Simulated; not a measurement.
# N_O in ZrO2 (Pca2_1): charge-transition levels and formation energies

Wanted: the transition levels of a substitutional impurity in ZrO2 (Pca2_1), from a cell of 96 host atoms with 1 O taken out and 1 N put in.

Calculated with an electronic-structure code; place-levels on PBEsol runs: charge-transition levels and formation energies with image-charge correction and potential alignment at the atomic sites; PAW set soft_1.

## (1) The starting structure

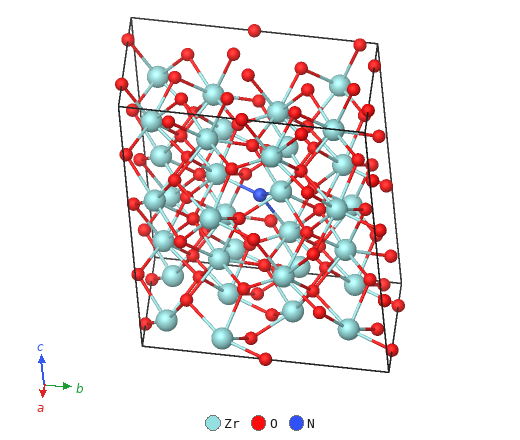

The starting structure, seen slightly off an axis (zirconium light teal, oxygen red, nitrogen blue). Bonds to atoms that aren't drawn are left out. Some periodic images of atoms are drawn too.

The cell holds 96 atoms: 32 Zr, 63 O and 1 N. Cell: a = 10.514 Å, b = 11.386 Å, c = 10.141 Å, α = 90.0°, β = 90.0°, γ = 62.5°. It derives from ZrO2 (space group Pca2_1). Nearest the centre at fractional (0.549, 0.535, 0.554): N93 at 0.00 Å, Zr79 at 2.03 Å, Zr77 at 2.15 Å, Zr4 at 2.15 Å, O91 at 2.53 Å, O42 at 2.72 Å, O90 at 2.72 Å, O48 at 2.81 Å.

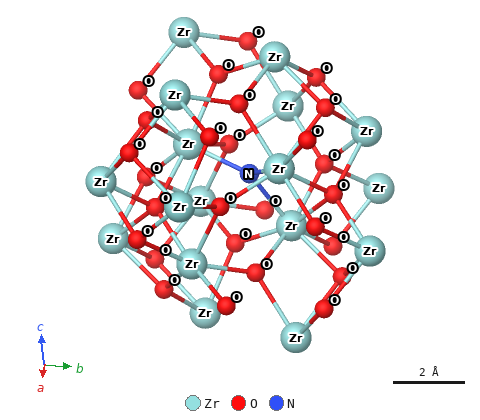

The atoms within 5 Å of the centre.

Known beforehand: the electronic dielectric constant, (5.41, 5.73, 5.43), and the static one, (22.67, 29.02, 27.41), computed on the host (DFPT, PBEsol).

The cell's shortest repeat is 10.1 Å.

## (2) The runs of each charge state

Levels follow from differences of total energies between charge states, each relaxed by itself.

Each atom starts 0.05 Å or so off its site in a random direction. Forces are taken at one point at (¼, ¼, ¼). The cell holds 1 electron more than the neutral one, with a uniform background that keeps it neutral on the whole.

The sampling was tested on the host first: at the k-points planned (1x1x1 shifted 0.25 0.25 0.25) its energy lies 0.000 eV an atom from the dense-mesh value, under the bound of 0.02 eV set for this test; that bounds the host's error, not the defect's.

One of the inputs; charge, spin and start change from state to state.

File qm1.relax/input.yaml:

```yaml
crystal:
  lattice:
    - [5.25687232, 0.0, 0.0]
    - [5.25687232, 10.1001496, 0.0]
    - [0.0, 0.0, 5.07055471]
  atoms:
    - { symbol: Zr, position: [0.16486166, 0.86641349, 0.74732522] }
    - { symbol: Zr, position: [0.66486166, 0.36641349, 0.74732522] }
    - { symbol: Zr, position: [0.39768863, 0.13358651, 0.74732522] }
    - { symbol: Zr, position: [0.89768863, 0.63358651, 0.74732522] }
    - { symbol: Zr, position: [0.33513834, 0.63358651, 0.24732522] }
    - { symbol: Zr, position: [0.83513834, 0.13358651, 0.24732522] }
    - { symbol: Zr, position: [0.10231137, 0.36641349, 0.24732522] }
    - { symbol: Zr, position: [0.60231137, 0.86641349, 0.24732522] }
    - { symbol: O, position: [0.500915, 0.73094175, 0.50007719] }
    - { symbol: O, position: [1.000915, 0.23094175, 0.50007719] }
    - { symbol: O, position: [0.40211746, 0.96502243, 0.60859858] }
    - { symbol: O, position: [0.90211746, 0.46502243, 0.60859858] }
    - { symbol: O, position: [0.33216231, 0.53497757, 0.60859858] }
    - { symbol: O, position: [0.83216231, 0.03497757, 0.60859858] }
    - { symbol: O, position: [0.4627985, 0.26905825, 0.50007719] }
    - { symbol: O, position: [0.9627985, 0.76905825, 0.50007719] }
    - { symbol: O, position: [0.16783769, 0.96502243, 0.10859858] }
    - { symbol: O, position: [0.66783769, 0.46502243, 0.10859858] }
    - { symbol: O, position: [-0.000915, 0.76905825, 7.719e-05] }
    - { symbol: O, position: [0.499085, 0.26905825, 7.719e-05] }
    - { symbol: O, position: [0.09788254, 0.53497757, 0.10859858] }
    - { symbol: O, position: [0.59788254, 0.03497757, 0.10859858] }
    - { symbol: O, position: [0.0372015, 0.23094175, 7.719e-05] }
    - { symbol: O, position: [0.5372015, 0.73094175, 7.719e-05] }
  supercell: [2, 1, 2]
  defects: [{ substitution: { at: 92, symbol: "N" } }]
total_charge: -1
basis:
  ecutwfc: 420
  xc_grid: 2
hamiltonian:
  xc: pbesol
  pseudopotentials: { kind: paw, paw: { folder: soft_1 }, xc_functional: pbe }
kpoints:
  mp_grid: { grid: [1, 1, 1], shift: [0.25, 0.25, 0.25] }
scf:
  occupations: { method: fixed }
  max_iter: 100
output:
  forces: true
  charged_corrections:
    epsilon: [5.41, 5.73, 5.43]
    static_epsilon: [22.67, 29.02, 27.41]
relax:
  f_tol: 0.02
  max_steps: 80
  random_displacement: { amplitude: 0.05, seed: 165 }
checkpoint:
  write: "../qm1.relax.run"
  compress: false
  write_wavefunctions: true
  write_every: 100000
```

Run with:

```sh
dft run input.yaml --threads 8 --pin off --max-ram 22609MiB --backend cpu --events-out ev --progress --plain --runs-dir out
```

Defect states can disperse in a cell of this size, so the energy is taken again at a 2×2×2 shifted mesh, on the relaxed structure.

The run of this state that the levels use, under PBEsol:

File qm1.point/input.yaml:

```yaml
crystal:
  checkpoint: "../qm1.relax.run"
  host: checkpoint
total_charge: -1
basis:
  ecutwfc: 420
  xc_grid: 2
hamiltonian:
  xc: pbesol
  pseudopotentials: { kind: paw, paw: { folder: soft_1 }, xc_functional: pbe }
kpoints:
  mp_grid: { grid: [2, 2, 2], shift: [0.5, 0.5, 0.5] }
scf:
  occupations: { method: fermi_dirac, width: 0.01 }
  max_iter: 100
output:
  forces: true
  eigenvalues: true
  charged_corrections:
    epsilon: [5.41, 5.73, 5.43]
    static_epsilon: [22.67, 29.02, 27.41]
    defect_position: [0.548941, 0.534978, 0.554299]
  eigenstates: { localisation: true }
  populations: true
  band_densities: [{ bands: [v1, v1] }, { bands: [c1, c1] }]
  write_density: true
  write_potential: true
  volumetric_format: npy
  elf: true
checkpoint:
  read: "../qm1.relax.run"
  write: "../qm1.point.run"
  compress: false
  write_wavefunctions: false
  write_every: 100000
```

Relaxations under PBEsol at one point at (¼, ¼, ¼); times on 8 threads of Arm Neoverse V2, shared host:

```
charge  moment (μB)  occupations    outcome  steps  largest displacement against the far atoms (Å)     time
    −1            0        fixed  converged      6                                            0.07     97 s
     0            1        fixed  converged      7                                            0.07  4.1 min
```

Single points under PBEsol at a 2×2×2 shifted mesh; times on 8 threads of Arm Neoverse V2, shared host:

```
charge  moment (μB)  occupations    outcome     time
    −1            0  fermi-dirac  converged  1.8 min
     0            1  fermi-dirac  converged  4.7 min
```

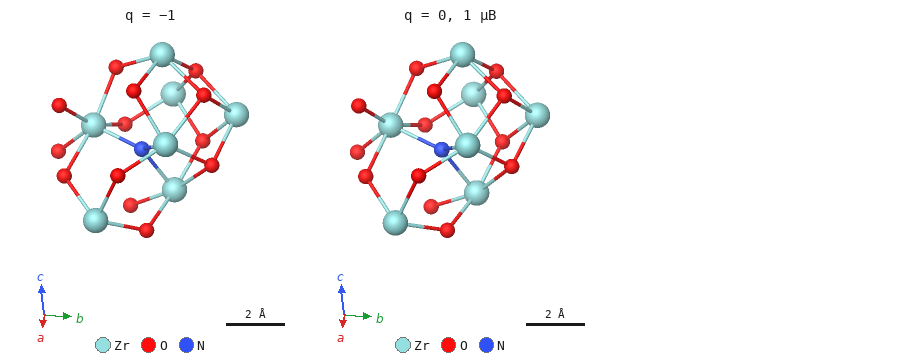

The structures near the centre after relaxation with PBEsol, by charge.

Distances (Å) from N93 to the nearest atoms after relaxation with PBEsol:

```
charge  moment (μB)       1.       2.       3.      4.      5.      6.
    −1            0  Zr 2.00  Zr 2.07  Zr 2.08  O 2.59  O 2.74  O 2.78
     0            1  Zr 2.10  Zr 2.18  Zr 2.19  O 2.58  O 2.66  O 2.74
```

## (3) Placing the levels, PBEsol

A charged cell interacts with its images and the background, and its potential has another zero than the host's. place-levels removes the first by a point-charge model, screened by the static dielectric constant since the ions have relaxed around the charge, and the second by comparing potentials at atoms far from the defect.

The host is a run of the defect-free crystal in the same cutoffs, grids and k-points, so that basis and sampling errors cancel in part in the differences. Its band edges come from a run of the primitive cell that searches the zone for them. The host is run in a cell of 24 atoms on a matching mesh. Chemical potentials are energies per atom of O (O2 molecule) and N (N2 molecule), run with the same functional and cutoff.

File levels.point.yaml:

```yaml
host:
  run: host.point.run
  levels_from: { run: edges.point.run }
states: [qm1.point.run, q0_M1.point.run]
geometry_from:
  qm1.point.run: qm1.relax.run
  q0_M1.point.run: q0_M1.relax.run
  host.point.run: host.relax.run
chemical_potentials:
  O:
    energy: -558.291301
    dataset: <sha256 of the dataset>
  "N":
    energy: -378.476431
    dataset: "<sha256 of the dataset>"
epsilon: [5.41, 5.73, 5.43]
static_epsilon: [22.67, 29.02, 27.41]
vertical:
  - { from: qm1.point.run, to: qm1.point_neutral.run }
```

Run with:

```sh
dft place-levels levels.point.yaml -- --threads 8 --pin off --max-ram 22609MiB
```

Numbers of over 12 decimals in the logs are rounded to 6 here.

The program printed:

```text
(0/-1) 1.032 eV above the valence edge, 2.831 eV under the conduction edge
formation energy of charge 0: +5.296 eV with the Fermi level at the valence edge
formation energy of charge -1: +6.328 eV with the Fermi level at the valence edge
vertical -1 to 0: no energy, since no alignment is typed
  the change from vertical[0].from (qm1.point.run) to vertical[0].to (qm1.point_neutral.run): by its potential at epsilon [5.41, 5.73, 5.43] it stands at 0.557 0.521 0.547, with an rms radius of about 2.3 Å (1.6 1.3 1.2 Å across the planes of the cell's [...]
  edges by pbesol of host.levels_from (edges.point.run), its mesh sampled to repeats of 26.28 Å (the valence edge +0.123 eV and the conduction edge -0.031 eV from those of the host's own run), gap 3.863 eV; the host is sampled to repeats of 22.77 Å
  the defect's cells are sampled to repeats of 22.77 Å, like sampling
  charge 0: +0.000 eV for its dipole among its images, +0.002 omitted
  charge -1: -167986.7673 eV with its correction of +0.065 eV, at epsilon [22.67, 29.02, 27.41], aligned at sites: +0.0116 eV, mean over 49 atomic sites at or beyond 5.07 Å from the defect at [0.5489, 0.5350, 0.5543], with +0.000000 for the charge's moments [...]
```

Elapsed: 0.25 s, on 8 threads of Arm Neoverse V2, shared host.

Under PBEsol the gap is 3.86 eV, (0/−1) 1.03 eV.

Levels between the charges placed, in eV above the valence top:

```
        gap (eV)  (0/−1)
PBEsol      3.86    1.03
```

Corrections by state:

```
charge  moment (μB)  image terms and alignment (eV)  band filling (eV)                                  ε used  over the lowest of its charge, as the program ranks them, band filling apart (eV)
     0          1.0                           0.000                  -                                       -                                                                              0.000
    −1          0.0                           0.065                  -  principal values (22.67, 27.41, 29.02)                                                                              0.000
```

The charged structures listed were also run neutral, and place-levels reads from each pair, by the potential or the spins, how wide the charge is by which they differ; that can be the carrier of either run.

```
charge  rms radius (Å)  spread where it is widest against the cell (Å)  wide from (Å)  reading
    −1             2.3                                            1.57           1.62   narrow
```

The neutral runs of these pairs need not share the spin of the lowest neutral state, and very wide values only mean spread over the cell.

Chemical potentials of the elements' reference phases, run alike. Formation energies (elemental references), with the Fermi level at the valence top and at the conduction bottom (gap 3.86 eV):

```
charge  at valence top (eV)  at conduction bottom (eV)  correction included (eV)
     0                 5.30                       5.30                      0.00
    −1                 6.33                       2.47                      0.07
```

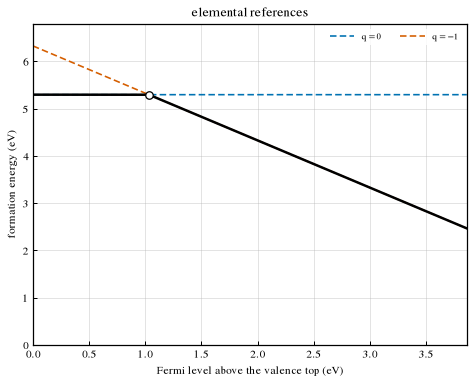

Formation energy against Fermi level; the thick line follows the lowest charge state and circles mark the transition levels.

## (4) Effect of the sampling

The relaxations' own energies give the levels at their sampling, for comparison.

File levels.relax_mesh.yaml:

```yaml
host:
  run: host.relax.run
  levels_from: { run: edges.relax.run }
states: [qm1.relax.run, q0_M1.relax.run]
chemical_potentials:
  O:
    energy: -558.291301
    dataset: <sha256 of the dataset>
  "N":
    energy: -378.476431
    dataset: "<sha256 of the dataset>"
```

Run with:

```sh
dft place-levels levels.relax_mesh.yaml -- --threads 8 --pin off --max-ram 22609MiB
```

The program printed:

```text
(0/-1) 1.039 eV above the valence edge, 2.824 eV under the conduction edge
formation energy of charge 0: +5.291 eV with the Fermi level at the valence edge
formation energy of charge -1: +6.330 eV with the Fermi level at the valence edge
  edges by pbesol of host.levels_from (edges.relax.run), its mesh sampled to repeats of 26.28 Å (the valence edge +0.122 eV and the conduction edge -0.041 eV from those of the host's own run), gap 3.863 eV; the host is sampled to repeats of 11.39 Å
[... the lines on each state left out ...]
```

Run time: 0.1 s. Hardware: 8 threads.

Levels between neighbouring charges, in eV above the valence top:

```
                        gap (eV)  (0/−1)
one point at (¼, ¼, ¼)      3.86    1.04
  a 2×2×2 shifted mesh      3.86    1.03
```

Going from one point at (¼, ¼, ¼) to a 2×2×2 shifted mesh moves the levels that carry no band-filling term by up to 0.01 eV and formation energies against the elements by up to 0.01 eV.

## (5) Placing the levels, r2SCAN

r2SCAN on the same structure is run to see how far the result rests on the functional, though not on the errors that semilocal functionals share; the sampling changes too, to one point at (¼, ¼, ¼), so differences hold both changes.

File qm1.r2scan/input.yaml:

```yaml
crystal:
  checkpoint: "../qm1.relax.run"
  host: checkpoint
total_charge: -1
basis:
  ecutwfc: 500
  xc_grid: 2
hamiltonian:
  xc: r2scan
  pseudopotentials: { kind: paw, paw: { folder: soft_1 } }
kpoints:
  mp_grid: { grid: [1, 1, 1], shift: [0.25, 0.25, 0.25] }
scf:
  occupations: { method: fermi_dirac, width: 0.01 }
  max_iter: 100
output:
  forces: true
  eigenvalues: true
  charged_corrections:
    epsilon: [5.41, 5.73, 5.43]
    static_epsilon: [22.67, 29.02, 27.41]
    defect_position: [0.548941, 0.534978, 0.554299]
checkpoint:
  write: "../qm1.r2scan.run"
  compress: false
  write_wavefunctions: false
  write_every: 100000
```

Elapsed: 42 s, on 8 threads; peak memory 3.6 GiB; 5.4 min of CPU time.

File levels.r2scan.yaml:

```yaml
host:
  run: host.r2scan.run
  levels_from: { run: edges.r2scan.run }
states: [qm1.r2scan.run, q0_M1.r2scan.run]
geometry_from:
  qm1.r2scan.run: qm1.relax.run
  q0_M1.r2scan.run: q0_M1.relax.run
  host.r2scan.run: host.relax.run
chemical_potentials:
  O:
    energy: -565.989614
    dataset: <sha256 of the dataset>
  "N":
    energy: -384.814403
    dataset: "<sha256 of the dataset>"
```

Run with:

```sh
dft place-levels levels.r2scan.yaml -- --threads 8 --pin off --max-ram 22609MiB
```

The program printed:

```text
(0/-1) 1.488 eV above the valence edge, 2.952 eV under the conduction edge
formation energy of charge 0: +5.329 eV with the Fermi level at the valence edge
formation energy of charge -1: +6.817 eV with the Fermi level at the valence edge
  edges by r2scan of host.levels_from (edges.r2scan.run), its mesh sampled to repeats of 26.28 Å (the valence edge +0.119 eV and the conduction edge -0.039 eV from those of the host's own run), gap 4.440 eV; the host is sampled to repeats of 11.39 Å
[... the lines on each state left out ...]
```

The job ended after 0.16 s (8 threads).

Under r2SCAN the gap is 4.44 eV, (0/−1) 1.49 eV.

## (6) Cost and result

Levels between neighbouring charges, in eV above each run's own valence top:

```
                                        gap (eV)  (0/−1)  CPU time a state at this stage (restarts are quicker than cold starts)
            PBEsol, 2×2×2 shifted mesh      3.86    1.03                                                                  24 min
r2SCAN on PBEsol structures, (¼, ¼, ¼)      4.44    1.49                                                                 9.5 min
```

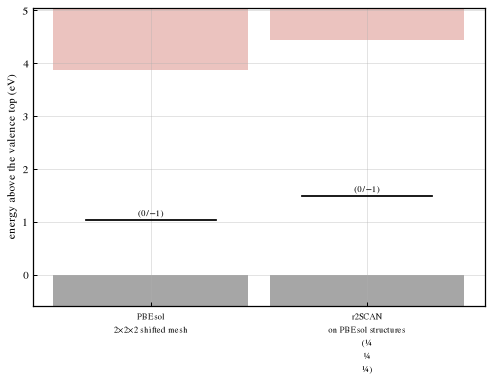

Levels between stable charges at each rung, each against its own band edges (shaded).

## (7) What came out

| Property | Result |
| --- | --- |
| gap of the host | 3.86 eV (PBEsol) |
| level (0/minus 1) | 1.03 eV above the valence top |
| lowest of the charges placed, just above the valence top (0.02 eV) | 0 |
| lowest of the charges placed, just below the conduction bottom (0.02 eV) | −1 |
| lowest formation energy at mid-gap of the charges run, elemental references | 4.40 eV |

Of the charges placed (−1 and 0), the lowest changes at 1.03 eV (0/−1) above the valence top, in a gap of 3.86 eV. Charges above 0 and below −1 were not placed, so these runs say nothing of levels that involve them. States placed: 0 at 1 μB; −1 at 0 μB. Other spin states or structures, where not listed, weren't placed. N is taken at its element; compounds, which aren't counted here, bound the chemical potentials and would shift these formation energies. Going from one point at (¼, ¼, ¼) to a 2×2×2 shifted mesh moves the levels that carry no band-filling term by up to 0.01 eV and formation energies against the elements by up to 0.01 eV. Limits: PBEsol makes the gap too small and tends to spread out bound carriers; where a gas molecule sets a chemical potential or the host's formation energy, its binding is uncorrected.

[Logs are printed without paths, hosts, clocks, repeated set-up lines and the standing remarks that a program may print on its own settings, such as how far it seeks lower states.]

[Hosts, paths, dates, database ids (printed as entryN), source tags and the programs' standing remarks are cut or masked in the printed files.]

[Where a table of states has a column of steps, it counts the stored structures, which are thinned; the runs took as many ionic steps or more.]

[A defect's name tells the site on which it was built; relaxed atoms can leave that site.]

[For some hosts the program warned that the k-mesh of the response run may be too coarse for force constants and the static dielectric constant; such warnings are not shown here.]
